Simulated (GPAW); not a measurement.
Consider NaTiS2 (R3m).

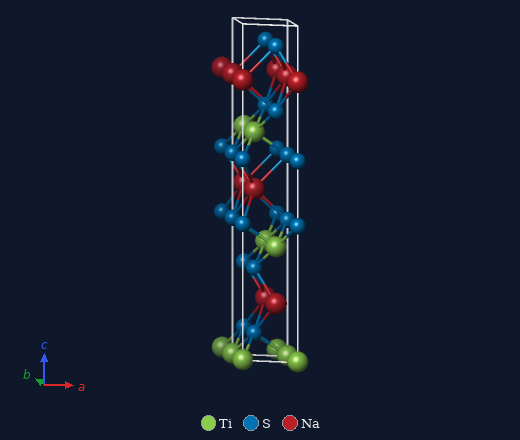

The structure (titanium green, sulfur blue, sodium red). Bonds to atoms that aren't drawn are left out. 1×2×1 conventional cells are drawn. Some periodic images of atoms are drawn too.

```
Ti S Na
1.0
     1.75645    1.01409    6.79024
    -1.75645    1.01409    6.79024
     0.00000   -2.02817    6.79024
Ti S Na
1 2 1
Direct
  0.00225 0.00225 0.00225
  0.59855 0.59855 0.59855
  0.40563 0.40563 0.40563
  0.83358 0.83358 0.83358
```

Absorber: atom 3, with 3 Ti at 2.48 Å and 3 Na at 2.80 Å (distorted octahedral, site symmetry 3m). Method: GPAW, LDA, excited-electron core hole (neutral cell), 12-atom cell with 6.1 Å between holes, 4×4×3 k points, dipole transitions, Gaussian full width 0.9 eV up to 4 eV, rising linearly to 3.5 eV at 25 eV.

What does the S K edge look like?

Main maxima up to 24 eV above the zero (height): 2.0 eV (1.28), 3.7 eV (0.94), 8.3 eV (1.76), 15.0 eV (0.97) and 19.9 eV (0.88). A K edge sees empty p states; the first features are S p mixed into the empty d states of the Ti neighbours, and the broad ones above probably into the cations' higher empty bands. The total-energy difference is 2473.69 eV. One term is added: -16.82 eV, since the hole is spin-paired here and a spin-polarised one costs that much less in the free atom (computed apart). The photon energy is then 2456.87 eV. The functional leaves an error in such absolute values: in the free atom LDA prices this hole 9.1 eV below PBE (computed apart), and PBE is itself good to a few eV.

The S K spectrum (energy from the lowest empty level; intensity scaled to a mean of 1 over the first 20 eV; polarised curves are means over the symmetry-equivalent atoms):

| E (eV) | isotropic | ε ⊥ c | ε ∥ c |
| --- | --- | --- | --- |
| -2.0 | 0.00 | 0.00 | 0.00 |
| -0.5 | 0.09 | 0.10 | 0.06 |
| 1.0 | 0.73 | 0.83 | 0.55 |
| 2.5 | 0.90 | 0.85 | 0.98 |
| 4.0 | 0.85 | 0.51 | 1.53 |
| 5.5 | 0.91 | 0.90 | 0.91 |
| 7.0 | 1.55 | 1.60 | 1.45 |
| 8.5 | 1.74 | 1.86 | 1.51 |
| 10.0 | 1.08 | 1.14 | 0.94 |
| 11.5 | 0.87 | 0.80 | 0.99 |
| 13.0 | 0.92 | 0.83 | 1.09 |
| 14.5 | 0.96 | 0.89 | 1.10 |
| 16.0 | 0.92 | 0.94 | 0.88 |
| 17.5 | 0.84 | 0.90 | 0.71 |
| 19.0 | 0.86 | 0.91 | 0.75 |
| 20.5 | 0.87 | 0.88 | 0.84 |
| 22.0 | 0.78 | 0.75 | 0.85 |
| 23.5 | 0.74 | 0.71 | 0.81 |
| 25.0 | 0.77 | 0.77 | 0.76 |
| 26.5 | 0.78 | 0.81 | 0.74 |
| 28.0 | 0.77 | 0.78 | 0.77 |
| 29.5 | 0.77 | 0.74 | 0.84 |
| 31.0 | 0.85 | 0.81 | 0.93 |

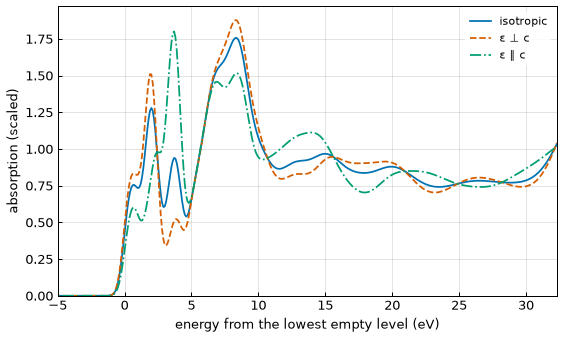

The S K edge.

The primitive cell holds an odd number of electrons, so a spin-paired run has to come out metallic; that is right for a metal, but some such compounds are magnetic or distorted insulators. The crystal has 2 inequivalent S sites and not all are shown here, while a measurement adds them all. The holes are only 6.1 Å apart, so the shape is probably not converged with cell size; no larger cell was run here. The mesh is coarse (0.31 Å⁻¹ between points), so small maxima may be mesh ripples. The structure is a computed Materials Project entry and may be a hypothetical form.

What the underlying runs cost (GPAW, LDA, NaTiS2, cutoff 500 eV), all on 4 MPI ranks of AMD EPYC 7R13 (Zen 3), shared host:

| run | atoms | k-mesh | spectrum's k-mesh | empty bands | core hole | wall time |
| --- | --- | --- | --- | --- | --- | --- |
| SCF | 4 | 8×8×8 | – | – | – | 2.1 min |
| core-level spectrum | 12 | 3×3×3 | 4×4×3 | 147 | XCH | 3.4 min |

[Banner, clock and machine lines of the logs are left out without a mark of their own.]

[Logs are printed without paths, hosts, clocks, repeated set-up lines and the standing remarks that a program may print on its own settings, such as how far it seeks lower states.]

[Hosts, paths, dates, database ids (printed as entryN), source tags and the programs' standing remarks are cut or masked in the printed files.]

[Lists of maxima count a maximum above −3 eV only where it reaches 4 % of the highest in the window and stands out from its surroundings by 2 % of it (1.5 % where it reaches 55 %); shoulders and weaker maxima are passed over, and of the rest the first, up to two pre-edge ones and the few strongest are named.]
